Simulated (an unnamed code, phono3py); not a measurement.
# AlAs (F-43m): lattice thermal conductivity, part 2 of 3

Aim: the lattice thermal conductivity of AlAs against temperature, and which phonons carry it.

Measurements to reproduce:
- thermal conductivity 98 W/m/K near room temperature (given in “Combining the AFLOW GIBBS and Elastic Libraries to efficiently and robustly screen thermo-mechanical properties of solids”, 2017, arXiv:1611.05714)

unnamed code; DFT LDA, scalar-relativistic, plane waves, PAW; PAW set soft_1.

So far. Step 2 (Probe on a coarse mesh): The start is under -1.2 GPa at this level and looks like an insulator or semiconductor on this mesh. Step 4 (Tight relaxation): The residual pressure is 0.0023 GPa, small enough for phonons. The relaxed cell has a = 5.629 Å (conventional setting).

## (6) Third-order constants and the Boltzmann equation

Pairs of atoms inside the cutoff are displaced in a supercell, the forces give the cubic constants, and these give the three-phonon rates of the Boltzmann equation.

Input file input.yaml:

```yaml
crystal:
  lattice:
    - [0.0, 2.814436708, 2.814436708]
    - [2.814436708, 0.0, 2.814436708]
    - [2.814436708, 2.814436708, 0.0]
  atoms:
    - { symbol: Al, position: [0.0, 0.0, 0.0] }
    - { symbol: As, position: [0.25, 0.25, 0.25] }
kpoints:
  mp_grid: { grid: [6, 6, 6] }
hamiltonian:
  xc: lda
  pseudopotentials: { kind: paw, paw: { folder: soft_1 }, xc_functional: pbe }
scf:
  occupations: { method: fixed }
  lower_state_search: "off"
output:
  eigenvalues: true
phonons:
  method: fd
  dielectric: true
  qmesh: [6, 6, 6]
  temperatures: { t_max: 1000, t_step: 50 }
  qpath:
    path:
      - [[0.0, 0.0, 0.0], [-0.5, -0.5, 0.0], [-0.375, -0.375, 0.25]]
      - [[-0.375, 0.0, 0.375], [0.0, 0.0, 0.0], [0.0, 0.0, 0.5], [-0.5, -0.25, 0.25], [-0.5, -0.5, 0.0]]
    npoints: 10
  third_order: { supercell: [3, 3, 3], pair_cutoff: 4.817 }
  lattice_thermal_conductivity:
    qmesh: [19, 19, 19]
    temperatures: [100.0, 150.0, 200.0, 300.0, 400.0, 500.0, 600.0, 800.0]
    isotope_mass_variance: [{ species: Al, variance: 0.0 }, { species: As, variance: 0.0 }]
```

On the command line:

```bash
$ dft run input.yaml --threads 8 --pin off --max-ram 19456MiB --backend cpu --events-out ev --progress --plain --runs-dir out
```

Numbers of over 12 decimals in the logs are rounded to 6 here.

Log:

```text
Warning: phonons: the dynamical matrix that this run interpolates holds no multipole term above the dipole-dipole one, and a site of this crystal is no centre of inversion, so its interpolated transverse optical and acoustic branches and sound speeds can stay off near Gamma, and the density of states and the thermodynamics with them. What a run solves at a wave vector of phonons.qpoints, Gamma apart, where the deck admits one, is free of this, and under fd what a larger phonons.supercell samples
Warning: phonons.dielectric: true without phonons.rigid_motions: the static dielectric tensor ε⁰ will be withheld (ε∞, Z* and the rows of modes are given); for a crystal or a slab, whose only rigid motions are the translations, set phonons.rigid_motions: translations
Warning: phonons.third_order: as it is cut ahead of every solve, the batch solves 125 displaced supercells where 101 would do. It runs under 24 of the 648 operations that the crystal's space group holds on the batch's supercell: the run's FFT boxes carry no more. The force constants lose no accuracy. For the smaller batch, try basis.xc_grid above 1 where it is 1, a denser FFT box (accuracy: high where it is lower, or a larger basis.ecutrho_ratio), or the same crystal shifted so that one of its atoms lies at the cell's origin: each can bring back operations that the batch needs, and none is sure to; [rest of the remark cut]
[...]
Crystal: 12 atoms, lattice volume = 267.520 Å³
Basis set: ecut = 420 eV, 5227 PW (Γ), FFT grids on a1, −a1+a2+a3, −a1+a3
Bands: 66, of which v1, the nominal top of the filled ones, is band 54 counted from 1 (53 counted from 0)
Symmetry: 12 space group operations
k-points: 16 of 36 (time reversal used)
[...]
SCF iter   1: F=—  HF=-31724.895970 eV  |F-HF|=—  |Δ(HF+E_count)|=         —  Δρ=1.06e-7  dr2=1.53e-11  ethr=1.00e-12  ⟨swp⟩=3.0  Hψ=2699  notcnv=0
[...]
SCF iter   2: F=-31724.895970 eV  HF=-31724.895970 eV  |F-HF|=3.64e-12  |Δ(HF+E_count)|=  1.46e-11  Δρ=5.60e-8  dr2=3.72e-12  ethr=1.00e-12  ⟨swp⟩=3.4  Hψ=2862  notcnv=0
SCF 1 converged in 2 iterations: F = -31724.895970 eV  dr2 = 3.72e-12
[...]
Crystal: 2 atoms, lattice volume = 44.587 Å³
Basis set: ecut = 420 eV, 893 PW (Γ), exchange–correlation on 54×54×54 points (8 copies of the dense FFT grid, shifted against one another)
Bands: 13, of which v1, the nominal top of the filled ones, is band 9 counted from 1 (8 counted from 0)
Symmetry: 24 space group operations
k-points: 46 of 216 (irreducible under 4 space group operations, time reversal used)
[...]
SCF iter   3: F=-5287.482662 eV  HF=-5287.482662 eV  |F-HF|=2.73e-11  |Δ(HF+E_count)|=  5.09e-11  Δρ=2.86e-7  dr2=4.31e-11  ethr=1.00e-12  ⟨swp⟩=3.9  Hψ=2716  notcnv=0
SCF 2 converged in 3 iterations: F = -5287.482662 eV  dr2 = 4.31e-11
[...]
NSCF: frozen V_eff on 2 k-points
DFPT response loops at Γ: preconditioner auto → none (the input reference at scf.mixing.eps_inf says where Resta's filter doesn't serve); β = 0.50; Broyden in place of MSR1
── the response to a field inside a basis, on 8×8×8 k-points: an SCF that follows is theirs, and a resumed run solves both again ──
Bands: 10, of which v1, the nominal top of the filled ones, is band 9 counted from 1 (8 counted from 0)
k-points: 60
[...]
Eigensolver: Dense (60 Hₖ)
SCF iter   1: F=—  HF=-5287.494858 eV  |F-HF|=—  |Δ(HF+E_count)|=         —  Δρ=3.47e-4  dr2=8.75e-5  ethr=1.00e-1
[...]
SCF iter   4: F=-5287.494830 eV  HF=-5287.494830 eV  |F-HF|=2.18e-9  |Δ(HF+E_count)|=   1.08e-7  Δρ=6.82e-6  dr2=1.38e-8  ethr=4.75e-9
SCF 1 converged in 4 iterations: F = -5287.494830 eV  dr2 = 1.38e-8
[...]
Symmetry: 2 space group operations
[...]
SCF iter   7: F=-31724.895935 eV  HF=-31724.895935 eV  |F-HF|=0.00e0  |Δ(HF+E_count)|=  1.46e-11  Δρ=3.33e-8  dr2=5.09e-12  ethr=1.00e-12  ⟨swp⟩=5.0  Hψ=4422  notcnv=0
SCF 2 converged in 7 iterations: F = -31724.895935 eV  dr2 = 5.09e-12
[...]
SCF iter   3: F=-31724.895935 eV  HF=-31724.895935 eV  |F-HF|=7.28e-12  |Δ(HF+E_count)|=    0.00e0  Δρ=1.41e-8  dr2=6.54e-13  ethr=1.00e-12  ⟨swp⟩=4.4  Hψ=4263  notcnv=0
SCF 3 converged in 3 iterations: F = -31724.895935 eV  dr2 = 6.54e-13
Symmetry: 1 space group operations
k-points: 20 of 36 (time reversal used)
[...]
SCF iter   7: F=-31724.895940 eV  HF=-31724.895940 eV  |F-HF|=1.09e-11  |Δ(HF+E_count)|=  7.28e-12  Δρ=3.68e-8  dr2=5.68e-12  ethr=1.00e-12  ⟨swp⟩=5.0  Hψ=5511  notcnv=0
SCF 4 converged in 7 iterations: F = -31724.895940 eV  dr2 = 5.68e-12
[...]
SCF iter   3: F=-31724.895940 eV  HF=-31724.895940 eV  |F-HF|=0.00e0  |Δ(HF+E_count)|=  7.28e-12  Δρ=1.61e-8  dr2=6.55e-13  ethr=1.00e-12  ⟨swp⟩=4.5  Hψ=5450  notcnv=0
SCF 5 converged in 3 iterations: F = -31724.895940 eV  dr2 = 6.55e-13
[...]
SCF iter   7: F=-31724.895936 eV  HF=-31724.895936 eV  |F-HF|=1.46e-11  |Δ(HF+E_count)|=  3.64e-12  Δρ=3.02e-8  dr2=3.81e-12  ethr=1.00e-12  ⟨swp⟩=5.0  Hψ=4464  notcnv=0
SCF 6 converged in 7 iterations: F = -31724.895936 eV  dr2 = 3.81e-12
[...]
SCF iter   3: F=-31724.895936 eV  HF=-31724.895936 eV  |F-HF|=1.82e-11  |Δ(HF+E_count)|=  4.00e-11  Δρ=1.99e-8  dr2=6.19e-13  ethr=1.00e-12  ⟨swp⟩=4.8  Hψ=4523  notcnv=0
SCF 7 converged in 3 iterations: F = -31724.895936 eV  dr2 = 6.19e-13
[...]
SCF iter   7: F=-31724.895938 eV  HF=-31724.895938 eV  |F-HF|=0.00e0  |Δ(HF+E_count)|=  1.46e-11  Δρ=2.85e-8  dr2=3.43e-12  ethr=1.00e-12  ⟨swp⟩=5.0  Hψ=5446  notcnv=0
SCF 8 converged in 7 iterations: F = -31724.895938 eV  dr2 = 3.43e-12
[...]
SCF iter   3: F=-31724.895938 eV  HF=-31724.895938 eV  |F-HF|=1.09e-11  |Δ(HF+E_count)|=  3.27e-11  Δρ=2.24e-8  dr2=1.01e-12  ethr=1.00e-12  ⟨swp⟩=4.8  Hψ=5505  notcnv=0
SCF 9 converged in 3 iterations: F = -31724.895938 eV  dr2 = 1.01e-12
Basis set: ecut = 420 eV, 5221 PW (Γ), FFT grids on a1, a2, −3a1−3a2+a3
[...]
SCF 218 converged in 7 iterations: F = -142762.022205 eV  dr2 = 8.10e-10
[...]
SCF iter   8: F=-142762.022000 eV  HF=-142762.022000 eV  |F-HF|=1.46e-10  |Δ(HF+E_count)|=  1.46e-10  Δρ=6.48e-8  dr2=9.26e-11  ethr=1.00e-12  ⟨swp⟩=4.0  Hψ=7421  notcnv=0
SCF 219 converged in 8 iterations: F = -142762.022000 eV  dr2 = 9.26e-11
[...]
SCF iter   8: F=-142762.022373 eV  HF=-142762.022373 eV  |F-HF|=2.91e-10  |Δ(HF+E_count)|=  1.46e-10  Δρ=7.94e-8  dr2=1.17e-10  ethr=1.00e-12  ⟨swp⟩=4.0  Hψ=8174  notcnv=0
SCF 220 converged in 8 iterations: F = -142762.022373 eV  dr2 = 1.17e-10
[...]
SCF iter   8: F=-142762.022417 eV  HF=-142762.022417 eV  |F-HF|=3.20e-10  |Δ(HF+E_count)|=  1.75e-10  Δρ=7.92e-8  dr2=1.16e-10  ethr=1.00e-12  ⟨swp⟩=4.0  Hψ=8124  notcnv=0
SCF 221 converged in 8 iterations: F = -142762.022417 eV  dr2 = 1.16e-10
[...]
SCF iter   8: F=-142762.022368 eV  HF=-142762.022368 eV  |F-HF|=1.16e-10  |Δ(HF+E_count)|=  1.16e-10  Δρ=7.86e-8  dr2=1.14e-10  ethr=1.00e-12  ⟨swp⟩=4.0  Hψ=6110  notcnv=0
SCF 222 converged in 8 iterations: F = -142762.022368 eV  dr2 = 1.14e-10
[...]
SCF iter   8: F=-142762.022421 eV  HF=-142762.022421 eV  |F-HF|=3.20e-10  |Δ(HF+E_count)|=  8.73e-11  Δρ=8.46e-8  dr2=1.37e-10  ethr=1.00e-12  ⟨swp⟩=4.0  Hψ=6127  notcnv=0
SCF 223 converged in 8 iterations: F = -142762.022421 eV  dr2 = 1.37e-10
SCF converged after 2 iterations
Free energy (F): -31724.895970 eV
[...]
Internal energy: -31724.895970 eV  (E = F + TS)
E sigma→0 (E₀):  -31724.895970 eV
Fermi energy:    6.050834 eV
[...]
--- Band table (eV; the first three rows and the last of 16) ---
  k-point 0: bands = [... 50 lower, 5.3817, 6.0508, 6.0508, 6.0508, 7.3695, 8.0325, 8.2614, 8.3616, ... 8 higher]
  k-point 1: bands = [... 50 lower, 5.2543, 5.3817, 5.3817, 5.7100, 7.9535, 8.3616, 8.5624, 8.9585, ... 8 higher]
  k-point 2: bands = [... 50 lower, 5.7851, 5.7851, 5.7851, 5.7851, 8.0460, 8.0460, 8.1305, 8.1305, ... 8 higher]
  k-point 15: bands = [... 50 lower, 4.3723, 4.3723, 4.7714, 4.7714, 8.9585, 8.9585, 9.1442, 9.1442, ... 8 higher]
--- Phonons: 63 displaced members + 10 references (amplitude of the first 0.0025 Å, Σ member SCF iterations 321) ---
  ASR residual: 2.866e-4 → 0.000e0 eV/Å²; symmetrization residual: 4.873e-5 eV/Å²
  largest component of a force at the reference: 2.4e-6 eV/Å
  ASR residual per site (eV/Å²): 2.87e-4 7.89e-5
  Γ frequencies (cm⁻¹): 0.00 0.00 0.00 358.55 358.55 358.55
  Unit cell's response to a homogeneous field: 3 representative field directions (Σ response iterations 15)
  ε∞ (high-frequency dielectric tensor):
        9.438149    -0.000000    -0.000000
       -0.000000     9.438149     0.000000
       -0.000000     0.000000     9.438149
  ε⁰ (static dielectric tensor): not given — the deck does not say what the cell's rigid motions are, and on a molecule in a box or a wire the rigid rotations would enter the sum over the modes at Γ. For a crystal or a slab, whose only rigid motions are the translations, set phonons.rigid_motions: translations.
  Born effective charges Z* (e; rows j = field, columns β = displacement):
    site 0:
         2.14805   -0.00000   -0.00000
         0.00000    2.14805    0.00000
         0.00000    0.00000    2.14805
    site 1:
        -2.14805    0.00000    0.00000
        -0.00000   -2.14805   -0.00000
        -0.00000   -0.00000   -2.14805
  Z* charge neutrality: 9.035e-5 e pre-enforcement
  solved inside a basis spanned on the 6×6×6 k-mesh, on 8×8×8 k-points transformed towards the longest dipole: ε∞ is read to err by 2.6e-2, Z* by 1.6e-2 e; Z* is corrected for what the basis lacks
  optical modes at Γ without the LO–TO term, one row a degenerate level:
      ω (cm⁻¹)  modes    IR ((D/Å)²/amu)
        358.55      3            16.0985
  optical modes at Γ + LO–TO along q̂ = [1.0000, 0.0000, 0.0000]:
      ω (cm⁻¹)  modes    IR ((D/Å)²/amu)
        358.55      2            10.7324
        394.66      1             5.3662
  optical modes at Γ + LO–TO along q̂ = [0.0000, 1.0000, 0.0000]:
      ω (cm⁻¹)  modes    IR ((D/Å)²/amu)
        358.55      2            10.7324
        394.66      1             5.3662
  optical modes at Γ + LO–TO along q̂ = [0.0000, 0.0000, 1.0000]:
      ω (cm⁻¹)  modes    IR ((D/Å)²/amu)
        358.55      2            10.7324
        394.66      1             5.3662
--- Phonons (by wavevector): 16 wavevectors in 10 supercells ---
  supercell 1 (6 cells, vectors [1, 0, 0], [0, 3, -3], [0, 0, 2] in multiples of the cell's): 8 displaced members by 0.0025 Å; free energy -31724.895970 eV; taken off its force constants: by the sum rule 1.2e-4, by the symmetrisation 4.2e-5 eV/Å²
  symmetry images taken by strict's conditions (phonons.symmetry_images: auto; settled by no image being taken that strict refuses)
[...]
q = [0.0000, 0.0000, 0.0000] (star 1, supercell 1; hermiticity 4.07e-17, symmetrization 7.43e-7): -0.00 -0.00 0.00 358.55 358.55 358.55
[...]
joined force constants: q→R imaginary residual 5.74e-19
  density of states and harmonic sums: on the 24×24×24 q-mesh, interpolated from the force constants of a 6×6×6 supercell (with the dipole–dipole term)
  largest difference from the sums on the solved wave vectors: F 3.70e-3 eV, S 4.88e-6 and C_V 1.18e-6 eV/K
  zero-point energy: 0.087994 eV/cell   skipped modes (ω ≤ 0): 3   left out of the sums: 3.62e-5 of the cell's modes: C_V's classical limit lies that fraction below 3 k_B per atom; for a crystal, a wire or a layer, F and S can be off by more, and a phonons.interpolated_qmesh denser along its periods is the remedy for the sampling
--- Third-order force constants: 148 member SCFs in a 3×3×3 supercell (pair cutoff 4.817 Å, amplitude 0.03 Å, SCF threshold 1.00e-9 eV, Σ member SCF iterations 1140) ---
[...]
sum-rule residual: 6.178e-1 → 1.612e-14 eV/Å³; symmetrization residual: 1.265e-2 eV/Å³; largest sum-rule correction relative to its orbit: 2.664e-1, on the orbit of the block of home site 0 with site 1 of cell (-1, -1, 0) and site 1 of cell (-1, -1, 0), whose norm before the correction was 2.394e-1 eV/Å³
--- Lattice thermal conductivity: 19×19×19 mesh (220 irreducible points), tetrahedron method ---
  three-phonon and isotope scattering only; four-phonon, boundary and, in a metal, phonon-electron scattering are left out
  each conductivity is what the modes' populations carry and what the coherences between them add
  conductivity (a third of the tensor's trace), W/(m K), in the relaxation-time approximation and from the full solution:
       T (K)   relaxation time   full solution  iterations             ending  least Ritz value
      100.00          357.5039        356.1732           8          converged          6.290e-1
      150.00          197.2969        195.9498           8          converged          6.377e-1
      200.00          138.3466        137.4160           8          converged          6.256e-1
      300.00           88.1293         87.5977           8          converged          6.213e-1
      400.00           65.1329         64.7662           8          converged          6.199e-1
      500.00           51.7755         51.4953           8          converged          6.192e-1
      600.00           43.0064         42.7792           8          converged          6.188e-1
      800.00           32.1619         31.9964           8          converged          6.184e-1
```

Elapsed: 57 min, on 8 threads of Arm Neoverse V1, shared host; peak memory 12 GiB; 7.5 h of CPU time.

Numbers from this step:

- Γ frequencies: 0, 0, 0, 358.6, 358.6, 358.6 cm⁻¹ (negative: imaginary)
- lowest frequency on the path: 0 cm⁻¹
- zero-point energy: 0.08799 eV/cell
- point group: -43m
- highest frequency: 395 cm⁻¹
- Debye temperature from the second moment: 491 K
- κ at 300 K (relaxation time): 88.13 W/m/K
- κ at 300 K (full solution): 87.6 W/m/K
- dipole term: run
- mean free path at half of κ: 299 nm
- share of κ above the three lowest branches: 0.038
- third-order blocks: 842
- periodic aliases dropped: 168
- largest relative sum-rule correction: 0.2664
- displaced cells, third order: 148

LO-TO term included. The phonon branches at the labelled points (cm⁻¹):

```csv
point,branch 1,branch 2,branch 3,branch 4,branch 5,branch 6
Γ,0,0,0,359,359,395
X,95,95,212,331,331,390
U,94,135,200,332,333,362
jump to K,94,135,200,332,333,362
Γ,0,0,0,359,359,395
L,70,70,209,348,348,368
W,124,131,194,336,337,341
X,95,95,212,331,331,390
```

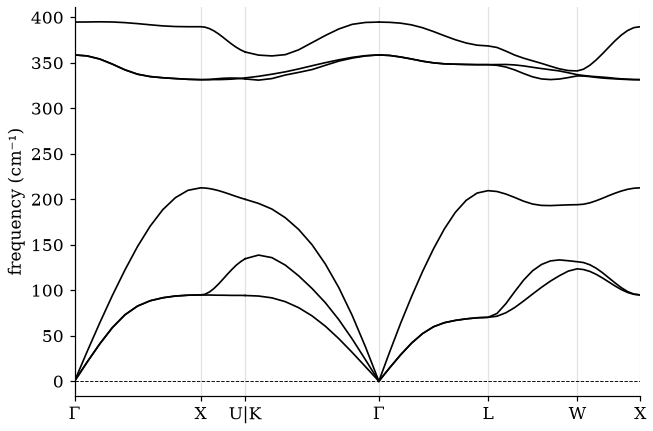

Phonon branches along the path.

W/m/K. Kappa, by row:

| T (K) | RTA xx | RTA yy | RTA zz | full xx | full yy | full zz | coherence part xx | coherence part yy | coherence part zz | ending | iterations | least Ritz value |
| --- | --- | --- | --- | --- | --- | --- | --- | --- | --- | --- | --- | --- |
| 100 | 357.5 | 357.5 | 357.5 | 356.2 | 356.2 | 356.2 | 0.01954 | 0.01954 | 0.01954 | converged | 8 | 0.629 |
| 150 | 197.3 | 197.3 | 197.3 | 195.9 | 195.9 | 195.9 | 0.04061 | 0.04061 | 0.04061 | converged | 8 | 0.638 |
| 200 | 138.3 | 138.3 | 138.3 | 137.4 | 137.4 | 137.4 | 0.0591 | 0.0591 | 0.0591 | converged | 8 | 0.626 |
| 300 | 88.13 | 88.13 | 88.13 | 87.6 | 87.6 | 87.6 | 0.08255 | 0.08255 | 0.08255 | converged | 8 | 0.621 |
| 400 | 65.13 | 65.13 | 65.13 | 64.77 | 64.77 | 64.77 | 0.09247 | 0.09247 | 0.09247 | converged | 8 | 0.62 |
| 500 | 51.78 | 51.78 | 51.78 | 51.5 | 51.5 | 51.5 | 0.09539 | 0.09539 | 0.09539 | converged | 8 | 0.619 |
| 600 | 43.01 | 43.01 | 43.01 | 42.78 | 42.78 | 42.78 | 0.09526 | 0.09526 | 0.09526 | converged | 8 | 0.619 |
| 800 | 32.16 | 32.16 | 32.16 | 32 | 32 | 32 | 0.09248 | 0.09248 | 0.09248 | converged | 8 | 0.618 |

The lattice thermal conductivity by temperature:

```
temperature (K)  RTA xx (W/m/K)  full xx (W/m/K)
            100             358              356
            150             197              196
            200             138              137
            300            88.1             87.6
            400            65.1             64.8
            500            51.8             51.5
            600            43.0             42.8
            800            32.2               32
```

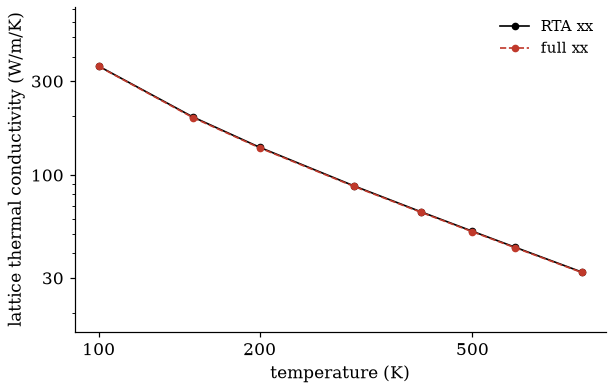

Lattice thermal conductivity, plotted against temperature.

The modes has structure finer than the step of the table below, so its rows give means over 50 cm⁻¹, whole bins alone (the curve runs from -10 to 417 cm⁻¹). Peaks (cm⁻¹: height): Al 94.7: 0.0119, 336.3: 0.0819; As 94.7: 0.0339, 194.0: 0.0387, 336.3: 0.0252.

Phonopy on the run's constants, 17x17x17 mesh, Gaussian sigma 3.0 cm⁻¹. Modes against wavenumber; means over each step; values in 1/cm⁻¹/cell:

```
wavenumber (cm⁻¹)       Al       As
               50  0.00164  0.00469
              100  0.00770   0.0221
              150  0.00195  0.00757
              200   6.9e-4   0.0136
              250        0        0
              300   1.0e-4   2.8e-5
              350   0.0430   0.0111
```

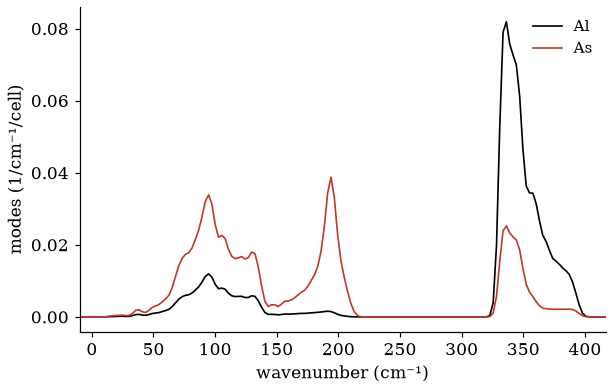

Modes against wavenumber.

Distinct triplets, nearest first. Third order norms, by row:

```
   sites  side 1 (Å)  side 2 (Å)  side 3 (Å)  norm of the 27 components (eV/Å³)
Al-Al-Al           0           0           0                              62.41
As-As-As           0           0           0                              67.98
Al-As-As           0        2.44        2.44                               26.7
Al-As-Al           0        2.44        2.44                              26.64
Al-Al-As        2.44        2.44        3.98                              0.673
Al-As-As        2.44        2.44        3.98                              0.355
Al-Al-Al           0        3.98        3.98                              0.638
Al-Al-Al        3.98        3.98        3.98                              0.197
Al-Al-Al        3.98        3.98        3.98                               0.06
As-As-As           0        3.98        3.98                              0.627
As-As-As        3.98        3.98        3.98                              0.087
As-As-As        3.98        3.98        3.98                              0.132
Al-As-Al        2.44        3.98        4.67                               0.13
Al-As-As        2.44        3.98        4.67                              0.177
Al-As-As           0        4.67        4.67                              0.203
Al-As-As        3.98        4.67        4.67                              0.017
Al-As-As        3.98        4.67        4.67                              0.032
Al-As-Al        3.98        4.67        4.67                              0.025
Al-As-Al        3.98        4.67        4.67                              0.015
Al-As-Al           0        4.67        4.67                              0.232
```

Born charge (rows field, columns displacement) (e), principal values of the symmetric part by kind of site:

| atom | atoms with these values | low | middle | high | mean |
| --- | --- | --- | --- | --- | --- |
| Al1 | 1 | 2.15 | 2.15 | 2.15 | 2.15 |
| As2 | 1 | -2.15 | -2.15 | -2.15 | -2.15 |

In full for Al1:

```
2.15 0.00 0.00
0.00 2.15 0.00
0.00 0.00 2.15
```

RTA, 300 K. Kappa by branch, by row:

| branch (by rank) | mean frequency (THz) | mean rms speed (km/s) | median lifetime (ps) | share of kappa |
| --- | --- | --- | --- | --- |
| 1 | 2.62 | 1.53 | 48.4 | 0.264 |
| 2 | 3.2 | 2.12 | 47.3 | 0.414 |
| 3 | 5.35 | 1.99 | 6.34 | 0.283 |
| 4 | 10.13 | 0.51 | 20.9 | 0.007 |
| 5 | 10.25 | 0.58 | 24.7 | 0.01 |
| 6 | 11.01 | 1.26 | 10.6 | 0.021 |

Spectral kappa at 300 K against frequency; read off at these points; values in W/m/K/THz:

```csv
frequency (THz),relaxation time (W/m/K/THz),full solution (W/m/K/THz)
0.10,0,0
0.70,7.87,7.86
1.10,31.1,31.3
1.50,35.2,35.6
2.10,24.6,23.5
2.30,30.3,29.3
2.70,28.5,27.9
2.90,19.6,19.4
3.50,31.9,32.1
4.30,2.87,2.89
4.90,1.94,1.82
5.70,1.18,0.355
6.30,0.0226,0.0133
7.10,0,0
7.70,0,0
8.50,0,0
9.10,0,0
9.90,0.224,0.409
10.50,2.68,2.81
11.30,0.668,0.720
11.90,0.00110,0.00304
```

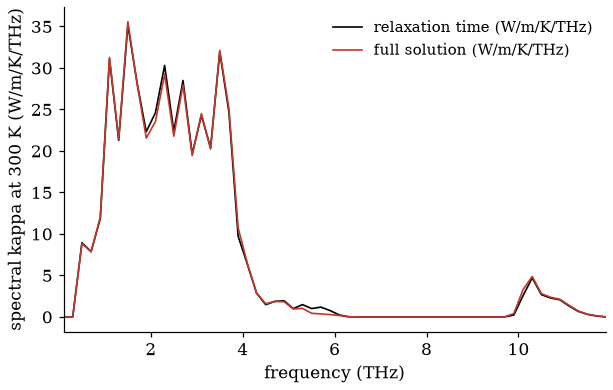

Spectral kappa at 300 K, plotted against frequency.

(Part 2 of 3 ends here.)

[Logs are printed without paths, hosts, clocks, repeated set-up lines and the standing remarks that a program may print on its own settings, such as how far it seeks lower states.]

[Hosts, paths, dates, database ids (printed as entryN), source tags and the programs' standing remarks are cut or masked in the printed files.]

[A step with changed settings may run another functional than the one named; its input shows which.]
